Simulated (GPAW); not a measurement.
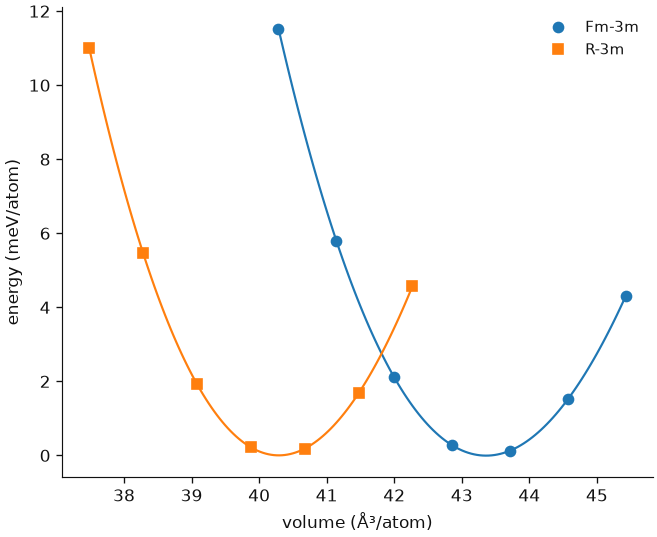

Plotted: energy against volume, with one curve for each structure, for SrMg. Each energy curve has its own zero, so the curves don't rank the structures.

How it was computed, with GPAW 26.7.0: PAW DFT in plane waves, on a grid or in atomic orbitals, no spin polarisation; energies at scaled volumes of the given cell, shape and fractions fixed, counted from the fit's minimum, third-order Birch-Murnaghan fit. Level: PBE.

| setting | value |
| --- | --- |
| occupations | Fermi–Dirac |
| smearing width | 0.05 eV |
| potentials | GPAW PAW data sets (gpaw data 1.2.1) |
| wave cutoff | 800 eV |

Settings that differ: Fm-3m: k mesh 7×7×7; R-3m: k mesh 8×8×8.

> Order the curves by fitted equilibrium volume, smallest first.

R-3m 40.291, Fm-3m 43.360 Å³/atom.

> Order the curves by fitted bulk modulus, smallest first.

Fm-3m 15.1, R-3m 16.2 GPa.

The computed values:

Fm-3m:
| volume (Å³/atom) | energy (meV/atom) |
| --- | --- |
| 40.29 | 11.53 |
| 41.14 | 5.79 |
| 42.00 | 2.12 |
| 42.86 | 0.28 |
| 43.71 | 0.13 |
| 44.57 | 1.52 |
| 45.43 | 4.31 |

R-3m:
| volume (Å³/atom) | energy (meV/atom) |
| --- | --- |
| 37.48 | 11.01 |
| 38.28 | 5.47 |
| 39.08 | 1.93 |
| 39.88 | 0.22 |
| 40.67 | 0.18 |
| 41.47 | 1.68 |
| 42.27 | 4.57 |

Of two timed runs behind this (PBE equation of state; inputs of 2 atoms), the shorter took 3 min of wall time and the longer 13 min, on one thread of Arm Neoverse V2. The hosts were shared with other jobs.
